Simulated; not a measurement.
# Cr on the Ga site in GaP: how the atoms around it move

Cr on the Ga site in GaP, a crystal with space group F4̄3m: charge state −1, in a supercell of 64 atoms whose total spin moment was set to 4 μB. The atoms were relaxed with PBE.

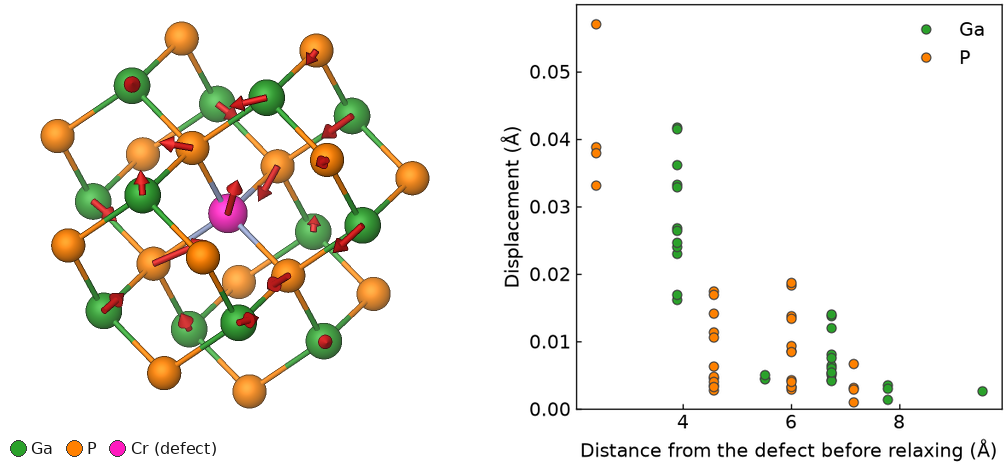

Left: the surroundings of the defect before relaxing, with arrows 26 times as long as the displacements. Right: how far each other atom moves.

The nearest neighbours of the Cr atom are four P. Their distance from it shrinks from 2.38 to 2.37 Å on average. The largest displacement of another atom is 0.06 Å; beyond 5.5 Å, half the shortest distance between a defect and its periodic image, no atom moves by more than 0.02 Å.

Measured cost: 25 s on 1 × NVIDIA GB200 with 32 threads of Arm Neoverse V2, shared host (relaxation of atoms, PBE, spin-polarised, CrGa31P32, 64 atoms, charge -1, k-mesh 2×2×2, cutoff 420 eV).
